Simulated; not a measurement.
**Tl_Ca in CaO (Fm-3m), charge +1**

Wanted: the geometry of Tl_Ca at charge +1 in CaO (Fm-3m), and the states that it brings. We take a cell of 54 host atoms with 1 Ca taken out and 1 Tl put in.

Main program and level: unnamed code; plane-wave PAW DFT, r2SCAN; relaxation and single points of a defect supercell at fixed charge in a uniform background.

### Step 1. Set-up

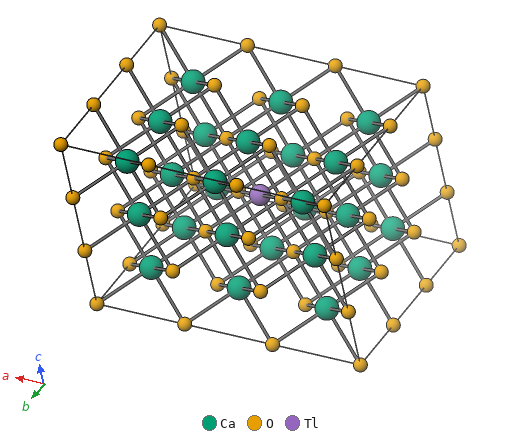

The starting structure, seen from a free direction (calcium teal, oxygen orange, thallium purple). Bonds to atoms that aren't drawn are left out. Some periodic images of atoms are drawn too.

The cell holds 54 atoms: 26 Ca, 27 O and 1 Tl. Its edges and angles: a = 10.173 Å, b = 10.173 Å, c = 10.173 Å, α = 60.0°, β = 60.0°, γ = 60.0°. It derives from CaO (space group Fm-3m). Nearest the centre at fractional (0.667, 0.667, 0.333): Tl51 at 0.00 Å, O28 at 2.40 Å, O44 at 2.40 Å, O32 at 2.40 Å, O34 at 2.40 Å, O46 at 2.40 Å, O50 at 2.40 Å, Ca21 at 3.39 Å. The cell carries charge +1.

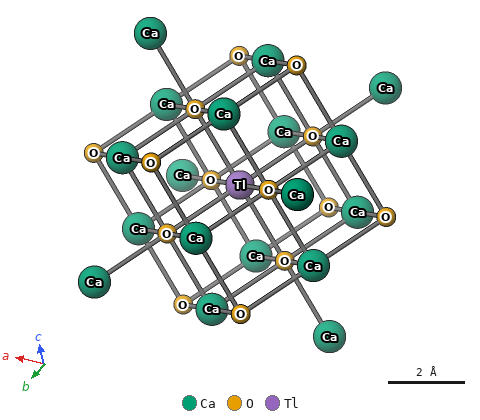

The atoms within 5 Å of the centre.

Coordinates:

```xyz
54
Lattice="0.0000 7.1931 7.1931 7.1931 0.0000 7.1931 7.1931 7.1931 0.0000" Properties=species:S:1:pos:R:3 pbc="T T T"
Ca    0.0000    0.0000    0.0000
O     2.3977    2.3977    2.3977
Ca    2.3977    2.3977    0.0000
O     4.7954    4.7954    2.3977
Ca    4.7954    4.7954    0.0000
O     7.1931    7.1931    2.3977
Ca    2.3977    0.0000    2.3977
O     4.7954    2.3977    4.7954
Ca    4.7954    2.3977    2.3977
O     7.1931    4.7954    4.7954
Ca    7.1931    4.7954    2.3977
O     9.5908    7.1931    4.7954
Ca    4.7954    0.0000    4.7954
O     7.1931    2.3977    7.1931
Ca    7.1931    2.3977    4.7954
O     9.5908    4.7954    7.1931
Ca    9.5908    4.7954    4.7954
O    11.9885    7.1931    7.1931
Ca    0.0000    2.3977    2.3977
O     2.3977    4.7954    4.7954
Ca    2.3977    4.7954    2.3977
O     4.7954    7.1931    4.7954
Ca    4.7954    7.1931    2.3977
O     7.1931    9.5908    4.7954
Ca    2.3977    2.3977    4.7954
O     4.7954    4.7954    7.1931
Ca    4.7954    4.7954    4.7954
O     7.1931    7.1931    7.1931
Ca    7.1931    7.1931    4.7954
O     9.5908    9.5908    7.1931
Ca    4.7954    2.3977    7.1931
O     7.1931    4.7954    9.5908
Ca    7.1931    4.7954    7.1931
O     9.5908    7.1931    9.5908
Ca    9.5908    7.1931    7.1931
O    11.9885    9.5908    9.5908
Ca    0.0000    4.7954    4.7954
O     2.3977    7.1931    7.1931
Ca    2.3977    7.1931    4.7954
O     4.7954    9.5908    7.1931
Ca    4.7954    9.5908    4.7954
O     7.1931   11.9885    7.1931
Ca    2.3977    4.7954    7.1931
O     4.7954    7.1931    9.5908
Ca    4.7954    7.1931    7.1931
O     7.1931    9.5908    9.5908
Ca    7.1931    9.5908    7.1931
O     9.5908   11.9885    9.5908
Ca    4.7954    4.7954    9.5908
O     7.1931    7.1931   11.9885
Tl    7.1931    7.1931    9.5908
O     9.5908    9.5908   11.9885
Ca    9.5908    9.5908    9.5908
O    11.9885   11.9885   11.9885
```

Known beforehand: the electronic dielectric constant, 3.85, and the static one, 16.67, computed on the host (DFPT, PBEsol, on the r2SCAN cell), and a cell off the functional's own equilibrium shifts the ionic part.

The cell's shortest repeat is 10.2 Å.

The run is spin-polarised, with the moment locked to 2 μB.

### Step 2. Relaxation, r2SCAN

Each atom starts 0.05 Å or so off its site in a random direction: a symmetric start keeps its symmetry, and would miss off-centre moves and Jahn–Teller distortions. Forces are taken at one point at (¼, ¼, ¼). The cell holds 1 electron fewer than the neutral one, with a uniform background that keeps it neutral on the whole. The moment is locked at 2 μB to get this spin state; other moments, where tried, are runs of their own.

Input file qp1_M2.relax/input.yaml:

```yaml
crystal:
  lattice:
    - [0.0, 2.39769239, 2.39769239]
    - [2.39769239, 0.0, 2.39769239]
    - [2.39769239, 2.39769239, 0.0]
  atoms:
    - { symbol: Ca, position: [0.0, 0.0, 0.0] }
    - { symbol: O, position: [0.5, 0.5, 0.5] }
  supercell: [3, 3, 3]
  defects: [{ substitution: { at: 50, symbol: Tl } }]
total_charge: 1
basis:
  ecutwfc: 500
  xc_grid: 2
hamiltonian:
  xc: r2scan
  pseudopotentials: { kind: paw, paw: { folder: soft_1 } }
kpoints:
  mp_grid: { grid: [1, 1, 1], shift: [0.25, 0.25, 0.25] }
magnetization:
  spin_polarized: true
  initial_magnetization: 2
  spin_locking: { lock_magnetization: hard }
scf:
  occupations: { method: fixed }
  max_iter: 100
output:
  forces: true
  charged_corrections: { epsilon: 3.85, static_epsilon: 16.67 }
relax:
  f_tol: 0.02
  max_steps: 80
  random_displacement: { amplitude: 0.05, seed: 5003 }
checkpoint:
  write: "../qp1_M2.relax.run"
  compress: false
  write_wavefunctions: true
  write_every: 100000
```

Launch:

```
$ dft run input.yaml --threads 4 --pin off --max-ram 15073MiB --backend cpu --events-out ev --progress --plain --runs-dir out
```

Numbers of over 12 decimals in the logs are rounded to 6 here.

What it wrote:

```text
[... repeated set-up lines and file paths are left out, and long positions are rounded to six places ...]
Warning: This run holds its total moment fixed (magnetization.spin_locking.lock_magnetization: hard) and mixes its density by anderson or broyden (scf.mixing.algorithm, typed or taken by auto). [...]
Engine: dft, aarch64-unknown-linux-gnu
Pseudopotentials: kind: paw
Pseudopotential: Ca, paw, valence charge 10, recommended cutoff 500 eV (meta_gga), soft_1/Ca.paw
Pseudopotential: O, paw, valence charge 6, recommended cutoff 500 eV (meta_gga), soft_1/O.paw
Pseudopotential: Tl, paw, valence charge 13, recommended cutoff 500 eV (meta_gga), soft_1/Tl.paw
Functional definition: r2SCAN
  parameter k0 = 0.174
  parameter k1 = 0.065
  parameter a1 = 4.9479
  exchange = r2scan_x(k0 = k0, k1 = k1, a1 = a1)
  correlation = r2scan_c
Crystal: 54 atoms, lattice volume = 744.345 Å³
Basis set: ecut = 500 eV, 18883 PW (Γ), exchange–correlation on 150×150×150 points (8 copies of the dense FFT grid, shifted against one another)
Bands: 272, of which v1, the nominal top of the filled ones, is band 217 counted from 1 (216 counted from 0)
Symmetry: 1 space group operations
k-points: 1
Non-local potential: Ca, projectors of the file, l = 0: 3, l = 1: 2, l = 2: 2
Non-local potential: O, projectors of the file, l = 0: 2, l = 1: 2, l = 2: 1
Non-local potential: Tl, projectors of the file, l = 0: 2, l = 1: 2, l = 2: 2, l = 3: 1
PAW form: soft (Blöchl's): semilocal exchange-correlation on the pseudo side does not see the compensation charge
PAW frozen core: Ca, regenerated for the run's functional (the file was generated under x = pbe(κ = 0.804, μ = 0.219515), c = pbe(β = 0.066725))
PAW frozen core: O, regenerated for the run's functional (the file was generated under x = pbe(κ = 0.804, μ = 0.219515), c = pbe(β = 0.066725))
PAW frozen core: Tl, regenerated for the run's functional (the file was generated under x = pbe(κ = 0.804, μ = 0.219515), c = pbe(β = 0.066725))
PAW one-centre angular grid: Ca, 302 points (default); XC on 160 Gauss nodes
PAW one-centre angular grid: O, 302 points (default); XC on 160 Gauss nodes
PAW one-centre angular grid: Tl, 590 points (default); XC on 160 Gauss nodes
Initial density: superposition of atomic densities (chi_scale 0.1, normalization cell, long waves kept (reshape's long-wave potential 0.06 eV rms))
Starting moments: Σ|m| = 2 μB on 54 of 54 sites
Initial wavefunctions: pseudopotential atomic-orbital guess
Functional: x = r2scan, c = r2scan; τ floored in thin density (d = 2e-4 eV/Å³)
SCF iter   1: F=—  HF=-74285.719762 eV  |F-HF|=—  |Δ(HF+E_count)|=         —  Δρ=4.65e-2 (↑4.15e-2 ↓4.65e-2)  dr2=5.42e1  dr2_τ=3.27e-1  dr2_m=3.20e-1  M=2.000 μB ∫|m|=2.069 μB  β_m=1.20  ethr=3.10e-3  ⟨swp⟩=5.0  Hψ=1665  notcnv=0  defer=108
preconditioner: auto → Resta (q_TF=auto, 2.494 Å⁻¹)  ε∞=3.2  [insulator: Δε(μ)=0.105 eV  Ē_g=18.115 eV  n_scr=180 (ndim 8)  ℏωp=26.6 eV  f_vac=0.000  ε∞_Penn≈3.2]
spin=Collinear: Resta preconditioning applied to the charge; magnetization (m = ρ↑ − ρ↓) channel mixes plain (no charge-response kernel on spin).
SCF iter   2: F=—  HF=-74279.539750 eV  |F-HF|=—  |Δ(HF+E_count)|=    6.18e0  Δρ=1.98e-2 (↑1.97e-2 ↓1.98e-2)  dr2=1.30e1  dr2_τ=2.05e-1  dr2_m=7.57e-3  M=2.000 μB ∫|m|=2.188 μB  β_m=1.20  ethr=3.10e-3  ⟨swp⟩=6.0  Hψ=1630  notcnv=0  defer=106  κ⁻¹=1.0e0(r=1)
SCF iter   3: F=—  HF=-74278.749661 eV  |F-HF|=—  |Δ(HF+E_count)|=   7.90e-1  Δρ=1.35e-2 (↑1.21e-2 ↓1.35e-2)  dr2=5.18e0  dr2_τ=5.75e-2  dr2_m=6.69e-2  M=2.000 μB ∫|m|=2.232 μB  β_m=1.20  ethr=2.99e-3  ⟨swp⟩=2.5  Hψ=772  notcnv=0  defer=104  κ⁻¹=6.2e-2(r=2)
SCF iter   4: F=—  HF=-74279.473832 eV  |F-HF|=—  |Δ(HF+E_count)|=   7.24e-1  Δρ=7.93e-3 (↑6.98e-3 ↓7.93e-3)  dr2=1.36e0  dr2_τ=2.93e-2  dr2_m=7.48e-2  M=2.000 μB ∫|m|=2.268 μB  β_m=1.20  ethr=1.19e-3  ⟨swp⟩=2.0  Hψ=740  notcnv=0  defer=105  κ⁻¹=5.3e-2(r=3)
SCF iter   5: F=—  HF=-74279.830356 eV  |F-HF|=—  |Δ(HF+E_count)|=   3.57e-1  Δρ=7.63e-3 (↑3.83e-3 ↓7.63e-3)  dr2=7.21e-1  dr2_τ=1.53e-2  dr2_m=7.40e-2  M=2.000 μB ∫|m|=2.308 μB  β_m=1.20  ethr=3.14e-4  ⟨swp⟩=2.5  Hψ=846  notcnv=0  defer=105  κ⁻¹=5.9e-3(r=4)
SCF iter   6: F=—  HF=-74279.882475 eV  |F-HF|=—  |Δ(HF+E_count)|=   5.21e-2  Δρ=4.19e-3 (↑2.43e-3 ↓4.19e-3)  dr2=2.43e-1  dr2_τ=5.33e-3  dr2_m=2.11e-2  M=2.000 μB ∫|m|=2.287 μB  β_m=1.20  ethr=1.66e-4  ⟨swp⟩=3.0  Hψ=642  notcnv=0  defer=106  κ⁻¹=4.2e-3(r=5)
SCF iter   7: F=—  HF=-74279.899190 eV  |F-HF|=—  |Δ(HF+E_count)|=   1.67e-2  Δρ=2.83e-3 (↑1.71e-3 ↓2.83e-3)  dr2=1.19e-1  dr2_τ=2.31e-3  dr2_m=8.25e-3  M=2.000 μB ∫|m|=2.290 μB  β_m=1.20  ethr=5.59e-5  ⟨swp⟩=2.0  Hψ=586  notcnv=0  defer=106  κ⁻¹=7.4e-4(r=6)
SCF iter   8: F=—  HF=-74279.908581 eV  |F-HF|=—  |Δ(HF+E_count)|=   9.39e-3  Δρ=9.80e-4 (↑6.96e-4 ↓9.80e-4)  dr2=1.24e-2  dr2_τ=2.87e-4  dr2_m=1.21e-3  M=2.000 μB ∫|m|=2.295 μB  β_m=1.20  ethr=2.74e-5  ⟨swp⟩=3.0  Hψ=640  notcnv=0  defer=106  κ⁻¹=1.6e-4(r=7)
SCF iter   9: F=—  HF=-74279.910895 eV  |F-HF|=—  |Δ(HF+E_count)|=   2.31e-3  Δρ=3.67e-4 (↑3.17e-4 ↓3.67e-4)  dr2=1.93e-3  dr2_τ=6.18e-5  dr2_m=9.46e-5  M=2.000 μB ∫|m|=2.290 μB  β_m=1.20  ethr=2.85e-6  ⟨swp⟩=2.0  Hψ=669  notcnv=0  defer=106  κ⁻¹=1.1e-4(r=8)
SCF iter  10: F=—  HF=-74279.913419 eV  |F-HF|=—  |Δ(HF+E_count)|=   2.52e-3  Δρ=2.18e-4 (↑1.76e-4 ↓2.18e-4)  dr2=6.12e-4  dr2_τ=2.06e-5  dr2_m=2.88e-5  M=2.000 μB ∫|m|=2.291 μB  β_m=1.20  ethr=4.44e-7  ⟨swp⟩=2.0  Hψ=742  notcnv=0  defer=106  κ⁻¹=8.1e-5(r=8)
SCF iter  11: F=—  HF=-74279.913671 eV  |F-HF|=—  |Δ(HF+E_count)|=   2.51e-4  Δρ=1.41e-4 (↑1.17e-4 ↓1.41e-4)  dr2=2.40e-4  dr2_τ=9.51e-6  dr2_m=1.18e-5  M=2.000 μB ∫|m|=2.290 μB  β_m=1.20  ethr=1.41e-7  ⟨swp⟩=2.0  Hψ=559  notcnv=0  defer=106  κ⁻¹=4.2e-5(r=8)
SCF iter  12: F=—  HF=-74279.913819 eV  |F-HF|=—  |Δ(HF+E_count)|=   1.48e-4  Δρ=8.10e-5 (↑6.09e-5 ↓8.10e-5)  dr2=6.44e-5  dr2_τ=2.82e-6  dr2_m=3.87e-6  M=2.000 μB ∫|m|=2.290 μB  β_m=1.20  ethr=5.52e-8  ⟨swp⟩=2.0  Hψ=615  notcnv=0  defer=106  κ⁻¹=1.5e-5(r=8)
SCF iter  13: F=—  HF=-74279.913862 eV  |F-HF|=—  |Δ(HF+E_count)|=   4.37e-5  Δρ=3.20e-5 (↑2.76e-5 ↓3.20e-5)  dr2=1.01e-5  dr2_τ=4.37e-7  dr2_m=5.97e-7  M=2.000 μB ∫|m|=2.290 μB  β_m=1.20  ethr=1.48e-8  ⟨swp⟩=2.0  Hψ=667  notcnv=0  defer=106  κ⁻¹=7.7e-6(r=8)
SCF iter  14: F=-74279.913869 eV  HF=-74279.913869 eV  |F-HF|=3.32e-8  |Δ(HF+E_count)|=   6.98e-6  Δρ=1.50e-5 (↑1.19e-5 ↓1.50e-5)  dr2=3.04e-6  dr2_τ=5.45e-8  dr2_m=9.57e-8  M=2.000 μB ∫|m|=2.290 μB  ethr=2.30e-9  ⟨swp⟩=3.5  Hψ=1175  notcnv=0
SCF 1 converged in 14 iterations: F = -74279.913869 eV  dr2 = 3.04e-6
[...]
SCF iter   9: F=—  HF=-74280.773754 eV  |F-HF|=—  |Δ(HF+E_count)|=   1.73e-7  Δρ=8.24e-6 (↑5.07e-6 ↓8.24e-6)  dr2=4.84e-7  dr2_τ=4.90e-9  dr2_m=2.22e-8  M=2.000 μB ∫|m|=2.377 μB  β_m=1.20  ethr=1.63e-10  ⟨swp⟩=2.0  Hψ=642  notcnv=0  defer=99  κ⁻¹=2.8e-6(r=8)
SCF iter  10: F=—  HF=-74280.773754 eV  |F-HF|=—  |Δ(HF+E_count)|=   1.94e-7  Δρ=7.32e-6 (↑4.16e-6 ↓7.32e-6)  dr2=3.56e-7  dr2_τ=1.85e-9  dr2_m=1.84e-8  M=2.000 μB ∫|m|=2.377 μB  β_m=1.20  ethr=1.11e-10  ⟨swp⟩=2.0  Hψ=643  notcnv=0  defer=99  κ⁻¹=1.7e-5(r=8)
SCF iter  11: F=—  HF=-74280.773755 eV  |F-HF|=—  |Δ(HF+E_count)|=   1.46e-7  Δρ=6.82e-6 (↑3.81e-6 ↓6.82e-6)  dr2=3.08e-7  dr2_τ=1.46e-9  dr2_m=1.66e-8  M=2.000 μB ∫|m|=2.377 μB  β_m=1.20  ethr=8.20e-11  ⟨swp⟩=2.0  Hψ=717  notcnv=0  defer=99  κ⁻¹=1.8e-5(r=8)
SCF iter  12: F=—  HF=-74280.773755 eV  |F-HF|=—  |Δ(HF+E_count)|=   1.41e-7  Δρ=6.23e-6 (↑3.52e-6 ↓6.23e-6)  dr2=2.60e-7  dr2_τ=1.40e-9  dr2_m=1.36e-8  M=2.000 μB ∫|m|=2.377 μB  β_m=1.20  ethr=7.10e-11  ⟨swp⟩=2.0  Hψ=717  notcnv=0  defer=99  κ⁻¹=5.8e-5(r=8)
SCF iter  13: F=—  HF=-74280.773755 eV  |F-HF|=—  |Δ(HF+E_count)|=   4.36e-7  Δρ=3.85e-6 (↑2.42e-6 ↓3.85e-6)  dr2=1.12e-7  dr2_τ=1.05e-9  dr2_m=5.01e-9  M=2.000 μB ∫|m|=2.377 μB  β_m=1.20  ethr=6.00e-11  ⟨swp⟩=3.0  Hψ=968  notcnv=0  defer=99  κ⁻¹=4.9e-5(r=8)
SCF iter  14: F=—  HF=-74280.773755 eV  |F-HF|=—  |Δ(HF+E_count)|=   1.61e-7  Δρ=2.53e-6 (↑1.64e-6 ↓2.53e-6)  dr2=5.56e-8  dr2_τ=6.40e-10  dr2_m=2.30e-9  M=2.000 μB ∫|m|=2.377 μB  β_m=1.20  ethr=2.30e-11  ⟨swp⟩=4.0  Hψ=1530  notcnv=0  κ⁻¹=1.8e-4(r=8)
SCF iter  15: F=-74280.773755 eV  HF=-74280.773755 eV  |F-HF|=1.75e-9  |Δ(HF+E_count)|=   8.25e-8  Δρ=1.21e-6 (↑8.85e-7 ↓1.21e-6)  dr2=1.47e-8  dr2_τ=2.28e-10  dr2_m=6.56e-10  M=2.000 μB ∫|m|=2.377 μB  ethr=1.28e-11  ⟨swp⟩=4.0  Hψ=1528  notcnv=0
SCF 4 converged in 15 iterations: F = -74280.773755 eV  dr2 = 1.47e-8
relax step   4: F+E_penalty+E_count = -74280.77375536 eV  Δ(F+E_penalty+E_count) = -3.792e-3 eV  max|allowed force component| = 1.590e-2 eV/Å  Δτ_max = 0.0169 Å  (15 SCF iters, accepted)
NSCF: frozen V_eff on 1 k-points
the band table was solved once a step of the walk had ended and its energy, with any forces and stress, was formed, with the checks that follow a solve (2463 applications of the Hamiltonian). They found nothing against the state; [...]
iter 1 solved again at ethr=3.41e-12 eV; its pass at ethr=3.10e-3 eV (dr2=1.48e-8 eV) is discarded
SCF iter   1: F=—  HF=-74280.773755 eV  |F-HF|=—  |Δ(HF+E_count)|=         —  Δρ=1.21e-6 (↑8.85e-7 ↓1.21e-6)  dr2=1.47e-8  dr2_τ=2.27e-10  dr2_m=6.56e-10  M=2.000 μB ∫|m|=2.377 μB  β_m=1.20  ethr=3.41e-12  ⟨swp⟩=3.0  Hψ=1947  notcnv=0
SCF iter   2: F=-74280.773755 eV  HF=-74280.773755 eV  |F-HF|=3.22e-9  |Δ(HF+E_count)|=   1.03e-9  Δρ=9.96e-7 (↑7.08e-7 ↓9.96e-7)  dr2=9.21e-9  dr2_τ=1.09e-10  dr2_m=2.64e-10  M=2.000 μB ∫|m|=2.377 μB  ethr=3.38e-12  ⟨swp⟩=2.0  Hψ=946  notcnv=0
SCF 5 converged in 2 iterations: F = -74280.773755 eV  dr2 = 9.21e-9
NSCF: frozen V_eff on 1 k-points
the band table was solved once a step of the walk had ended and its energy, with any forces and stress, was formed, with the checks that follow a solve (1741 applications of the Hamiltonian). They found nothing against the state; [...]
SCF converged after 2 iterations
Stability not checked: this state was not tested for a lower state beside it, because the mixer in use, unlike msr1, does not test its closes by its own steps (another_mixer; see scf.mixing.algorithm and scf.lower_state_search)
Magnetization: 2.0000 μB (218.0000 up, 216.0000 down)
Absolute magnetization: 2.3552 μB (∫|ρ↑−ρ↓|, with the PAW one-centre terms)
Spin contamination: 0.0066 ħ² per cell (⟨S²⟩ above its minimum at these occupations)
Per-site moments (μB) at R_I (Å): [(0.00207067, 0.948828), (0.037019, 0.986381), (-0.00138039, 0.988577), [... 51 left out ...]
Free energy (F): -74280.773755 eV
Harris-Foulkes:  -74280.773755 eV  (|F-HF|=3.22e-9)
Internal energy: -74280.773755 eV  (E = F + TS)
E sigma→0 (E₀):  -74280.773755 eV
Fermi energy:    8.377882 (↑ 9.229539, ↓ 7.484375) eV
--- Per-component energies (eV) ---
  E_band       = -2883.966197
  E_kinetic    = 11519.578219
  E_local      = -23990.628859  (includes V_loc(G=0)·N_el)
  E_nonlocal   = 4042.850480
  E_hartree    = 7988.942317
  E_xc         = -5438.998443
  E_vxc        = -7632.905067  (∫ρ·V_xc dr)
  E_paw        = -37308.768022  (= ΣΔE_a)
  E_vpaw       = -3271.256104  (= ΣTr[D̂ρ^β])
  E_aug_tail   = 0.007230  (compensation charges beyond the density's cutoff)
  E_vtau       = 470.503358  (kinetic-family band-sum trace: ∫τ·v_τ [+ j·A + Jᵃ·Aᵃ] dr)
  E_ewald      = -31088.196517
  E_core_change = -5.560161  (= ΣΔE_core)
  E_smearing   = -0.000000  (= −TS)
  E_closure    = -0.000000  (closes the sum)
  E_deformation_potential = 19.351494  (in the stress; not in F)
  Σ components = -74280.773755   (vs F -74280.773755, Δ=0.00e0)
--- Forces (eV/Å), atoms counted from 1 ---
  atom   1  Ca    -0.00253581     0.00134008     0.00030624
  atom   2  O      0.00078768    -0.00011197    -0.00093070
  [... 25 atoms left out ...]
  atom  28  O     -0.00672032     0.01502732     0.00275139
  [... 3 atoms left out ...]
  atom  32  O     -0.01351274    -0.00222562     0.01265410
  atom  33  Ca     0.00131412    -0.00685181    -0.00329921
  atom  34  O     -0.00498209     0.01025816     0.00642120
  atom  35  Ca     0.00722883    -0.00046050    -0.00590310
  [... 8 atoms left out ...]
  atom  44  O      0.00957525    -0.01638543    -0.00994641
  atom  45  Ca     0.00165552     0.00011502     0.00380633
  atom  46  O      0.01305417     0.00628285    -0.01607669
  [... 3 atoms left out ...]
  atom  50  O      0.00752368    -0.01334364    -0.01324467
  atom  51  Tl    -0.00524110     0.00127552     0.00257117
  [... 3 atoms left out ...]
  max |Σ_I F_I| component: 7.81e-2 eV/Å
--- Charged-cell corrections in eV (Makov–Payne, q = +1.000 e, ε = 16.670) ---
  F (periodic)     = -74280.773755  (uncorrected; the corrections below are reported, never added to it)
  E_corr1          = +0.137647  (monopole, q²α_M/2εL)
  F Makov-Payne    = -74280.636108  (F + E_corr1; no measured alignment; for a localised charge, not one spread in a band: unchecked)
  no potential alignment in this run, which stands beside a crystal: run the host's input off dft write-host-input, and read the two finished runs by dft place-levels (neither reads a slab, a wire or a sheet, whose cell leaves a vacuum)
--- Band table (eV) ---
  k-point 0 ↑: bands = ["-31.4240", "-31.3888", "-31.3770", "-31.3705", [... 264 left out ...] "16.0525", "16.0620", "16.0709", "16.0714"]
  k-point 0 ↓: bands = ["-31.4268", "-31.3920", "-31.3804", "-31.3736", [... 264 left out ...] "16.0562", "16.0792", "16.0861", "16.0910"]
--- Relaxed structure (4 steps of the walk, 4 accepted, 0 SCFs on fresh bases) ---
  F+E_penalty+E_count = -74280.77375536 eV   max|allowed force component| = 1.590e-2 eV/Å
  atoms:
    - { symbol: Ca, position: [0.000628, 0.000786, -0.001187] }
    - { symbol: O, position: [0.166162, 0.166308, 0.167099] }
    [... 25 atoms left out ...]
    - { symbol: O, position: [0.491293, 0.492216, 0.507676] }
    [... 3 atoms left out ...]
    - { symbol: O, position: [0.491164, 0.840463, 0.159667] }
    - { symbol: Ca, position: [0.332122, 0.666283, 0.333797] }
    - { symbol: O, position: [0.491701, 0.840827, 0.507951] }
    - { symbol: Ca, position: [0.332237, 0.666129, 0.667285] }
    [... 8 atoms left out ...]
    - { symbol: O, position: [0.840744, 0.491594, 0.159179] }
    - { symbol: Ca, position: [0.665820, 0.332548, 0.333854] }
    - { symbol: O, position: [0.841033, 0.492171, 0.507479] }
    [... 3 atoms left out ...]
    - { symbol: O, position: [0.841113, 0.840525, 0.159311] }
    - { symbol: Tl, position: [0.666025, 0.666394, 0.333624] }
    [... 3 atoms left out ...]
```

Elapsed: 3.6 min, on 4 threads of Arm Neoverse V1, shared host; peak memory 3.2 GiB; 14 min of CPU time.

(Continued in part 2 of 2.)

[Logs are printed without paths, hosts, clocks, repeated set-up lines and the standing remarks that a program may print on its own settings, such as how far it seeks lower states.]

[Hosts, paths, dates, database ids (printed as entryN), source tags and the programs' standing remarks are cut or masked in the printed files.]

[A defect's name tells the site on which it was built; relaxed atoms can leave that site.]

[For some hosts the program warned that the k-mesh of the response run may be too coarse for force constants and the static dielectric constant; such warnings are not shown here.]
